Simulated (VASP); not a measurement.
# Mg: molecular dynamics, part 2 of 3

Aim: follow Mg in time and read averages from the run. The start is a computed cell from the Materials Project.

VASP 6.6.1, plane waves and PAW; the level of theory is named at each step.

So far. Step 2 (Relax the host): The run ended after 3 ionic steps, 0.023 eV below its first step, once forces and stress met EDIFFG = -0.02.

### Step 3. Molecular dynamics

This step: molecular dynamics on a force field learned on the fly from LDA, most frames from the fitted field; plane waves and PAW (Mg) (VASP 6.6.1).

System of this step: Mg. It takes space group P6_3/mmc (No. 194, hexagonal). The conventional cell has a = 3.132 Å, b = 3.132 Å, c = 10.138 Å, α = 90.00°, β = 90.00°, γ = 120.00°. Nearest to Mg lie 12 Mg at 3.11 to 3.13 Å. Nearest to Mg lie 12 Mg at 3.11 to 3.13 Å.

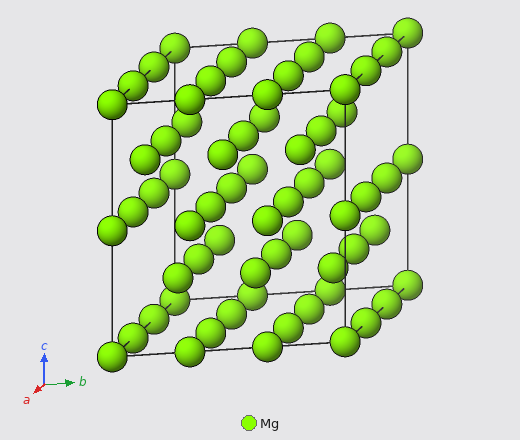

The cell of this step (magnesium green). Some periodic images of atoms are drawn too.

Few k-points, a looser threshold and, at fixed cell, a modest cutoff make many steps affordable, at some cost in the accuracy of forces and more in that of pressure. The electronic smearing is set to the highest ionic temperature of the stage, and to no less than 300 K.

Contents of INCAR:

```
SYSTEM = Mg
PREC = Normal
ENCUT = 220
EDIFF = 1E-04
NELM = 120
ISMEAR = -1
SIGMA = 0.1723
LREAL = Auto
ALGO = VeryFast
GGA = CA
NBANDS = 64
LWAVE = .FALSE.
LCHARG = .FALSE.
KPAR = 4
LASPH = .TRUE.
IBRION = 0
NSW = 1250
POTIM = 2
TEBEG = 2000
TEEND = 2000
ISYM = 0
ISIF = 2
NELMIN = 4
MAXMIX = 40
NBLOCK = 1
RANDOM_SEED = 239917 0 0
NWRITE = 1
MDALGO = 4
NHC_NCHAINS = 3
NHC_PERIOD = 40
ML_LMLFF = .TRUE.
ML_MODE = train
```

Contents of POSCAR:

```
Mg
1.0
    9.3958637892      0.0000000000      0.0000000000
   -4.6979318946      8.1370567320      0.0000000000
    0.0000000000      0.0000000000     10.1383132656
Mg
36
Direct
    0.2222222222      0.1111111111      0.7500000000
    0.2222222222      0.4444444444      0.7500000000
    0.2222222222      0.7777777778      0.7500000000
    0.5555555556      0.1111111111      0.7500000000
    0.5555555556      0.4444444444      0.7500000000
    0.5555555556      0.7777777778      0.7500000000
    0.8888888889      0.1111111111      0.7500000000
    0.8888888889      0.4444444444      0.7500000000
    0.8888888889      0.7777777778      0.7500000000
    0.0000000000      0.0000000000      0.5000000000
    0.0000000000      0.3333333333      0.5000000000
    0.0000000000      0.6666666667      0.5000000000
    0.3333333333      0.0000000000      0.5000000000
    0.3333333333      0.3333333333      0.5000000000
    0.3333333333      0.6666666667      0.5000000000
    0.6666666667      0.0000000000      0.5000000000
    0.6666666667      0.3333333333      0.5000000000
    0.6666666667      0.6666666667      0.5000000000
    0.1111111111      0.2222222222      0.2500000000
    0.1111111111      0.5555555556      0.2500000000
    0.1111111111      0.8888888889      0.2500000000
    0.4444444444      0.2222222222      0.2500000000
    0.4444444444      0.5555555556      0.2500000000
    0.4444444444      0.8888888889      0.2500000000
    0.7777777778      0.2222222222      0.2500000000
    0.7777777778      0.5555555556      0.2500000000
    0.7777777778      0.8888888889      0.2500000000
    0.0000000000      0.0000000000      0.0000000000
    0.0000000000      0.3333333333      0.0000000000
    0.0000000000      0.6666666667      0.0000000000
    0.3333333333      0.0000000000      0.0000000000
    0.3333333333      0.3333333333      0.0000000000
    0.3333333333      0.6666666667      0.0000000000
    0.6666666667      0.0000000000      0.0000000000
    0.6666666667      0.3333333333      0.0000000000
    0.6666666667      0.6666666667      0.0000000000
```

Contents of KPOINTS:

```
Automatic mesh
0
Gamma
2 2 2
0 0 0
```

Potentials, in the order of the species: Mg (LDA family, release 64).

On the command line:

```console
$ mpirun -np 4 vasp_std
```

The log of the run:

```text
[banner, memory and clock lines left out]
running    4 mpi-ranks, on    1 nodes
 distrk:  each k-point on    1 cores,    4 groups
 distr:  one band on    1 cores,    1 groups

 POSCAR found type information on POSCAR Mg
 POSCAR found :  1 types and      36 ions
 LDA part: xc-table for (Slater(with rela. corr.)+CA(PZ))
 , standard interpolation
 Machine learning feature enabled
 Passing communicator to machine learning
 Initializing machine learning...
 - Setting up shared memory
 - Starting setup for ML_MODE = train
 - No ML_AB file present, starting from scratch
 - Set file names and create output files
 - Determine present atom types
 - Setting up force field parameters
 - Estimating memory consumption
 - Allocating main work arrays
 - Preparing memory for new training data
 - Preparing spherical harmonics calculator
 Completed machine learning initialization
 POSCAR, INCAR and KPOINTS ok, starting setup
 FFT: planning ... GRIDC
 FFT: planning ... GRID_SOFT
 FFT: planning ... GRID
 WAVECAR not read
 entering main loop
       N       E                     dE             d eps       ncg     rms          rms(c)
RMM:   1     0.925276516433E+02    0.92528E+02   -0.80589E+03   512   0.327E+02
RMM:   2    -0.342991030527E+02   -0.12683E+03   -0.11967E+03   512   0.670E+01
RMM:   3    -0.576519865225E+02   -0.23353E+02   -0.20644E+02   512   0.195E+01
RMM:   4    -0.629564111790E+02   -0.53044E+01   -0.36093E+01   512   0.996E+00
RMM:   5    -0.644205115389E+02   -0.14641E+01   -0.95601E+00   512   0.466E+00
RMM:   6    -0.648182980213E+02   -0.39779E+00   -0.29148E+00   512   0.234E+00
RMM:   7    -0.649356188774E+02   -0.11732E+00   -0.92812E-01   512   0.121E+00
RMM:   8    -0.649712319550E+02   -0.35613E-01   -0.30252E-01   512   0.623E-01
RMM:   9    -0.649838261256E+02   -0.12594E-01   -0.11164E-01   971   0.326E-01
RMM:  10    -0.649876353807E+02   -0.38093E-02   -0.33673E-02   884   0.152E-01
RMM:  11    -0.649882191423E+02   -0.58376E-03   -0.44218E-03   791   0.675E-02
RMM:  12    -0.649883819312E+02   -0.16279E-03   -0.15761E-03   677   0.325E-02    0.394E+00
RMM:  13    -0.647773301294E+02    0.21105E+00   -0.10520E-02  1025   0.306E-01    0.250E+00
RMM:  14    -0.646112155414E+02    0.16611E+00   -0.38605E-02  1024   0.595E-01    0.120E-01
RMM:  15    -0.646110776465E+02    0.13789E-03   -0.22203E-03  1025   0.143E-01    0.236E-02
RMM:  16    -0.646110793365E+02   -0.16899E-05   -0.18653E-04   776   0.439E-02
      1 T=  2000. E= -.55562824E+02 F= -.64611079E+02 E0= -.63699192E+02  EK= 0.90483E+01 SP= -.27E-04 SK= 0.27E-04
 bond charge predicted
       N       E                     dE             d eps       ncg     rms          rms(c)
RMM:   1    -0.645638814669E+02    0.47196E-01   -0.12079E+00  1024   0.306E+00    0.223E-01
RMM:   2    -0.645662562258E+02   -0.23748E-02   -0.65296E-02  1024   0.820E-01    0.109E-01
RMM:   3    -0.645669179074E+02   -0.66168E-03   -0.12575E-02  1026   0.386E-01    0.556E-02
RMM:   4    -0.645670384463E+02   -0.12054E-03   -0.18026E-03  1039   0.149E-01    0.220E-02
RMM:   5    -0.645670816561E+02   -0.43210E-04   -0.41750E-04   974   0.718E-02
      2 T=  1990. E= -.55563018E+02 F= -.64567082E+02 E0= -.63655000E+02  EK= 0.90041E+01 SP= -.25E-03 SK= 0.24E-03
[... from here on, the cycles between the ionic steps are left out ...]
     21 T=   485. E= -.55547057E+02 F= -.57566054E+02 E0= -.57566054E+02  EK= 0.22072E+01 SP= -.60E+00 SK= 0.41E+00
     41 T=  1198. E= -.55534389E+02 F= -.59654844E+02 E0= -.59654844E+02  EK= 0.54488E+01 SP= -.30E+01 SK= 0.17E+01
     61 T=   990. E= -.55517847E+02 F= -.57732785E+02 E0= -.57732785E+02  EK= 0.45043E+01 SP= -.43E+01 SK= 0.20E+01
     81 T=  1479. E= -.55503897E+02 F= -.58536017E+02 E0= -.58536017E+02  EK= 0.67323E+01 SP= -.61E+01 SK= 0.24E+01
    101 T=  1630. E= -.55502873E+02 F= -.57613730E+02 E0= -.57613730E+02  EK= 0.74181E+01 SP= -.77E+01 SK= 0.24E+01
    121 T=  1489. E= -.55502839E+02 F= -.55356932E+02 E0= -.55356932E+02  EK= 0.67715E+01 SP= -.91E+01 SK= 0.22E+01
    141 T=  1948. E= -.55500715E+02 F= -.55783274E+02 E0= -.55783274E+02  EK= 0.88541E+01 SP= -.11E+02 SK= 0.20E+01
    161 T=  2175. E= -.55505626E+02 F= -.55328469E+02 E0= -.55328469E+02  EK= 0.98734E+01 SP= -.12E+02 SK= 0.16E+01
    181 T=  1800. E= -.55510929E+02 F= -.52615498E+02 E0= -.52615498E+02  EK= 0.81589E+01 SP= -.12E+02 SK= 0.12E+01
    201 T=  1878. E= -.55450857E+02 F= -.52024279E+02 E0= -.52024279E+02  EK= 0.85208E+01 SP= -.13E+02 SK= 0.96E+00
    221 T=  2358. E= -.55430335E+02 F= -.53023495E+02 E0= -.53023495E+02  EK= 0.10695E+02 SP= -.14E+02 SK= 0.68E+00
    241 T=  2596. E= -.55401494E+02 F= -.53476500E+02 E0= -.53476500E+02  EK= 0.11741E+02 SP= -.14E+02 SK= 0.38E+00
    261 T=  2542. E= -.55441387E+02 F= -.54005848E+02 E0= -.54005848E+02  EK= 0.11462E+02 SP= -.13E+02 SK= 0.39E+00
    281 T=  1888. E= -.55429939E+02 F= -.52295660E+02 E0= -.52295660E+02  EK= 0.85174E+01 SP= -.12E+02 SK= 0.23E+00
    301 T=  1920. E= -.55418938E+02 F= -.53422287E+02 E0= -.53422287E+02  EK= 0.86625E+01 SP= -.11E+02 SK= 0.16E+00
    321 T=  1761. E= -.55398276E+02 F= -.53146994E+02 E0= -.53146994E+02  EK= 0.79631E+01 SP= -.10E+02 SK= 0.46E-02
    341 T=  2250. E= -.55404162E+02 F= -.55304608E+02 E0= -.55304608E+02  EK= 0.10178E+02 SP= -.10E+02 SK= 0.30E-01
    361 T=  2046. E= -.55421454E+02 F= -.54573317E+02 E0= -.54573317E+02  EK= 0.92483E+01 SP= -.10E+02 SK= 0.14E+00
    381 T=  1446. E= -.55405036E+02 F= -.52028974E+02 E0= -.52028974E+02  EK= 0.65479E+01 SP= -.10E+02 SK= 0.26E+00
    401 T=  1888. E= -.55385765E+02 F= -.53329954E+02 E0= -.53329954E+02  EK= 0.85668E+01 SP= -.11E+02 SK= 0.38E+00
    421 T=  2318. E= -.55375679E+02 F= -.53771424E+02 E0= -.53771424E+02  EK= 0.10534E+02 SP= -.13E+02 SK= 0.37E+00
    441 T=  2192. E= -.55403249E+02 F= -.51872830E+02 E0= -.51872830E+02  EK= 0.99322E+01 SP= -.14E+02 SK= 0.68E-01
    461 T=  2005. E= -.55420841E+02 F= -.50678286E+02 E0= -.50678286E+02  EK= 0.90710E+01 SP= -.14E+02 SK= 0.20E-02
    481 T=  2066. E= -.55416472E+02 F= -.50973222E+02 E0= -.50973222E+02  EK= 0.93400E+01 SP= -.14E+02 SK= 0.65E-01
    501 T=  2257. E= -.55448444E+02 F= -.52490986E+02 E0= -.52490986E+02  EK= 0.10177E+02 SP= -.13E+02 SK= 0.29E+00
    521 T=  1992. E= -.55465673E+02 F= -.52933437E+02 E0= -.52933437E+02  EK= 0.89668E+01 SP= -.12E+02 SK= 0.43E+00
    541 T=  2057. E= -.55456417E+02 F= -.54998261E+02 E0= -.54998261E+02  EK= 0.92716E+01 SP= -.10E+02 SK= 0.47E+00
    561 T=  1763. E= -.55426957E+02 F= -.54453516E+02 E0= -.54453516E+02  EK= 0.79686E+01 SP= -.92E+01 SK= 0.28E+00
    581 T=  2349. E= -.55437702E+02 F= -.57407429E+02 E0= -.57407429E+02  EK= 0.10611E+02 SP= -.88E+01 SK= 0.14E+00
    601 T=  1600. E= -.55425740E+02 F= -.54553353E+02 E0= -.54553353E+02  EK= 0.72361E+01 SP= -.81E+01 SK= 0.34E-01
    621 T=  1786. E= -.55411501E+02 F= -.55283085E+02 E0= -.55283085E+02  EK= 0.80902E+01 SP= -.82E+01 SK= 0.24E-01
    641 T=  2088. E= -.55413123E+02 F= -.56167091E+02 E0= -.56167091E+02  EK= 0.94563E+01 SP= -.88E+01 SK= 0.61E-01
    661 T=  1780. E= -.55403498E+02 F= -.54331074E+02 E0= -.54331074E+02  EK= 0.80705E+01 SP= -.93E+01 SK= 0.20E+00
    681 T=  1954. E= -.55382678E+02 F= -.54003858E+02 E0= -.54003858E+02  EK= 0.88779E+01 SP= -.11E+02 SK= 0.36E+00
    701 T=  2435. E= -.55379336E+02 F= -.54301284E+02 E0= -.54301284E+02  EK= 0.11062E+02 SP= -.12E+02 SK= 0.30E+00
    721 T=  2370. E= -.55415397E+02 F= -.52755964E+02 E0= -.52755964E+02  EK= 0.10746E+02 SP= -.14E+02 SK= 0.21E+00
    741 T=  2340. E= -.55446966E+02 F= -.52406870E+02 E0= -.52406870E+02  EK= 0.10576E+02 SP= -.14E+02 SK= 0.17E+00
    761 T=  2260. E= -.55367703E+02 F= -.52350186E+02 E0= -.51397467E+02  EK= 0.10212E+02 SP= -.13E+02 SK= 0.18E+00
    781 T=  1919. E= -.55448594E+02 F= -.51364130E+02 E0= -.51364130E+02  EK= 0.86711E+01 SP= -.13E+02 SK= 0.19E+00
    801 T=  2328. E= -.55456727E+02 F= -.53603539E+02 E0= -.53603539E+02  EK= 0.10517E+02 SP= -.13E+02 SK= 0.18E+00
    821 T=  1887. E= -.55443284E+02 F= -.51993183E+02 E0= -.51993183E+02  EK= 0.85344E+01 SP= -.12E+02 SK= 0.12E+00
    841 T=  2238. E= -.55442477E+02 F= -.53511698E+02 E0= -.53511698E+02  EK= 0.10127E+02 SP= -.12E+02 SK= 0.85E-01
    861 T=  1847. E= -.55428691E+02 F= -.51587015E+02 E0= -.51587015E+02  EK= 0.83673E+01 SP= -.12E+02 SK= 0.10E+00
    881 T=  2144. E= -.55432619E+02 F= -.52563233E+02 E0= -.52563233E+02  EK= 0.97073E+01 SP= -.13E+02 SK= 0.14E+00
    901 T=  1723. E= -.55416073E+02 F= -.50576505E+02 E0= -.50576505E+02  EK= 0.77963E+01 SP= -.13E+02 SK= 0.23E+00
    921 T=  1932. E= -.55415963E+02 F= -.51353062E+02 E0= -.51353062E+02  EK= 0.87422E+01 SP= -.13E+02 SK= 0.41E+00
    941 T=  2165. E= -.55411804E+02 F= -.52141884E+02 E0= -.52141884E+02  EK= 0.98043E+01 SP= -.14E+02 SK= 0.69E+00
    961 T=  2351. E= -.55413987E+02 F= -.52623889E+02 E0= -.52623889E+02  EK= 0.10642E+02 SP= -.14E+02 SK= 0.89E+00
    981 T=  1770. E= -.55411054E+02 F= -.49845781E+02 E0= -.49845781E+02  EK= 0.80107E+01 SP= -.14E+02 SK= 0.80E+00
   1001 T=  2348. E= -.55390112E+02 F= -.51918497E+02 E0= -.51918497E+02  EK= 0.10639E+02 SP= -.15E+02 SK= 0.62E+00
   1021 T=  2328. E= -.55395249E+02 F= -.51444312E+02 E0= -.51444312E+02  EK= 0.10538E+02 SP= -.15E+02 SK= 0.42E+00
   1041 T=  1917. E= -.55392466E+02 F= -.49593089E+02 E0= -.49593089E+02  EK= 0.86697E+01 SP= -.15E+02 SK= 0.28E+00
   1061 T=  2034. E= -.55405504E+02 F= -.50363819E+02 E0= -.50363819E+02  EK= 0.91910E+01 SP= -.14E+02 SK= 0.21E+00
   1081 T=  2165. E= -.55409224E+02 F= -.51431230E+02 E0= -.51431230E+02  EK= 0.97811E+01 SP= -.14E+02 SK= 0.15E+00
   1101 T=  2254. E= -.55428180E+02 F= -.52773405E+02 E0= -.52773405E+02  EK= 0.10166E+02 SP= -.13E+02 SK= 0.20E+00
   1121 T=  1515. E= -.55409936E+02 F= -.50646986E+02 E0= -.50646986E+02  EK= 0.68370E+01 SP= -.12E+02 SK= 0.11E+00
   1141 T=  1721. E= -.55396281E+02 F= -.51984999E+02 E0= -.51984999E+02  EK= 0.77811E+01 SP= -.11E+02 SK= 0.13E-01
   1161 T=  1699. E= -.55382223E+02 F= -.51766402E+02 E0= -.51766402E+02  EK= 0.76964E+01 SP= -.11E+02 SK= 0.11E+00
   1181 T=  2298. E= -.55373614E+02 F= -.53730847E+02 E0= -.53730847E+02  EK= 0.10419E+02 SP= -.12E+02 SK= 0.24E+00
   1201 T=  1719. E= -.55362096E+02 F= -.50257425E+02 E0= -.50257425E+02  EK= 0.78035E+01 SP= -.13E+02 SK= 0.41E+00
   1221 T=  2210. E= -.55332852E+02 F= -.50566150E+02 E0= -.50566150E+02  EK= 0.10059E+02 SP= -.15E+02 SK= 0.51E+00
   1241 T=  2128. E= -.55353872E+02 F= -.48535023E+02 E0= -.48535023E+02  EK= 0.96542E+01 SP= -.17E+02 SK= 0.29E+00
   1249 T=  2402. E= -.55362763E+02 F= -.49429954E+02 E0= -.49429954E+02  EK= 0.10883E+02 SP= -.17E+02 SK= 0.19E+00
   1250 T=  2408. E= -.55364214E+02 F= -.49426855E+02 E0= -.49426855E+02  EK= 0.10907E+02 SP= -.17E+02 SK= 0.18E+00
```

Elapsed: 30 min, on 4 MPI ranks of Intel Xeon Platinum 8175M at 2.50GHz (Skylake/Cascade Lake), shared host; peak memory 3.7 GiB.

OUTCAR, selected parts (step 3):

```text
 Found      8 irreducible k-points:

   k-points           NKPTS =      8   k-points in BZ     NKDIM =      8   number of bands    NBANDS=     64

   dimension x,y,z NGX =    36 NGY =   36 NGZ =   40
   dimension x,y,z NGXF=    72 NGYF=   72 NGZF=   80

   ENCUT  =  220.0 eV  16.17 Ry    4.02 a.u.  11.36 11.36 12.26*2*pi/ulx,y,z

   NELECT =      72.0000    total number of electrons

 E-fermi :   2.7140

 k-point     1 :       0.0000    0.0000    0.0000
  band No.  band energies     occupation
    ...
     29       2.2299      1.88643
     30       2.6580      1.16120
     31       2.7139      1.00030
     32       2.7676      0.84594
     33       2.8423      0.64416
     34       2.9212      0.46206
     35       3.0170      0.29404
     36       3.0617      0.23466
     37       3.1318      0.16264
     38       3.1765      0.12787
    ...

 k-point     2 :       0.5000    0.0000    0.0000
  band No.  band energies     occupation
    ...
     35       2.3583      1.77480
     36       2.4589      1.62934
     37       2.5928      1.33800
     38       2.6803      1.09755
     39       2.7568      0.87667
     40       2.9813      0.34989
     41       3.0808      0.21275
     42       3.2289      0.09594
     43       3.7139      0.00602
     44       3.7947      0.00377
    ...

  Total       45.0662133     34.6005948     35.2134384     -7.5294467     -3.4511269     -1.3631555
  in kB       93.1519366     71.5194859     72.7862347    -15.5633787     -7.1334850     -2.8176446
  external PRESSURE =      79.1525524 kB  Pullay stress =       0.0000000 kB

  energy-cutoff  :      220.00
  volume of cell :      775.12
      direct lattice vectors                 reciprocal lattice vectors
     9.395863789  0.000000000  0.000000000     0.106429810  0.061447280  0.000000000
    -4.697931895  8.137056732  0.000000000     0.000000000  0.122894559  0.000000000
     0.000000000  0.000000000 10.138313266     0.000000000  0.000000000  0.098635737

 POSITION                                       TOTAL-FORCE (eV/Angst)
 -----------------------------------------------------------------------------------
     -0.44656      3.74611      6.14030        -0.117119      0.547054     -0.827179
     -1.70910      3.91881      8.66996        -0.384665      0.121986     -0.301392
      0.96354      1.57166      6.73967        -0.503162     -0.135627      0.152174
      2.20926      0.44079      8.64017         0.404871     -1.026394     -0.699597
      3.00153      3.15386      5.80989         0.612650     -0.529130     -1.188568
      0.44062      5.61731      0.30964         1.300992      0.617291     -1.955384
      3.04421      8.07079      7.54997        -0.363103     -0.272025     -1.432885
      4.09792      2.62664      8.40276         1.021964      0.006779      0.064458
      4.57034      5.55549      6.42005        -0.051342      0.240009      0.224769
      0.62563      0.02976      4.58675        -0.405751     -2.084667      0.859918
      6.18956      2.93969      6.38294         0.232274     -0.040706     -0.310551
      3.77282      5.72107      3.55443        -1.056162     -0.061883     -1.148644
     -1.70977      6.40737      6.92674        -0.141169     -0.225799     -0.370379
      3.47227      2.59768      2.62013         0.236371      0.634813      1.375644
      1.83740      5.64073      5.78624        -0.958373      0.618648      0.126759
      3.06887      0.37260      3.95585         1.059723     -0.236391      0.565033
      4.86135      0.59015      6.87237        -0.091503     -1.201209     -0.463603
      2.68123      8.03510      4.48089        -0.832572      0.881795      1.322260
      0.54317      1.94956      3.02095         1.065684      2.420866      0.393560
     -0.44815      5.88855      3.79796        -0.379081     -0.907387      0.056918
     -3.38270      7.83750      1.68791         1.064740     -1.154409     -0.249031
      0.86290      7.85749      2.51122        -0.176202      0.046228     -0.011854
      1.64226      4.35089      1.96248        -0.235026      0.395974      2.304084
     -1.19988      7.36437      0.37554        -0.138244      0.533531      0.159215
      7.25179      2.80033      3.36698         0.037811     -1.091399      0.024844
      6.00188      4.83490      4.24522         1.179018      0.631944      0.176463
      6.18236      4.58415      1.20528        -0.819236      0.986311      0.261613
      8.40875      0.33267      1.98947        -2.479064     -0.412930     -0.079400
      1.75501      2.22782      0.16522         0.223601      0.579227      1.409177
      4.90534      6.37157      8.98444         0.455700      0.043003      0.806799
     -0.49684      1.08608      9.55182         0.344127      0.822077     -0.064732
      1.97102      4.05525      8.31434        -1.415368      1.169355     -0.582187
      3.62682      4.33323      0.35659         0.349293      0.985291     -0.027357
      1.89133      8.02348     10.12864        -0.266088     -0.864905     -1.008465
     -0.88078      3.70481      0.97197         0.427621     -2.148274      1.194564
      4.95735      1.82876      0.79740         0.796829      0.109216     -0.757153
 -----------------------------------------------------------------------------------
    total drift:                                0.000039     -0.001735     -0.000108

  FREE ENERGIE OF THE ION-ELECTRON SYSTEM (eV)
  ---------------------------------------------------
  free  energy   TOTEN  =       -48.6269143561 eV

  energy  without entropy=      -46.7761688775  energy(sigma->0) =      -47.70154162

[... 7 further parts left out ...]
```

(Part 2 of 3 ends here.)

[Lines on the potential files, build, host, timing and source positions are cut from VASP's logs without a mark.]

[Logs are printed without paths, hosts, clocks, repeated set-up lines and the standing remarks that a program may print on its own settings, such as how far it seeks lower states.]

[Hosts, paths, dates, database ids (printed as entryN), source tags and the programs' standing remarks are cut or masked in the printed files.]

[Runs that stopped without an error message from VASP are left out.]
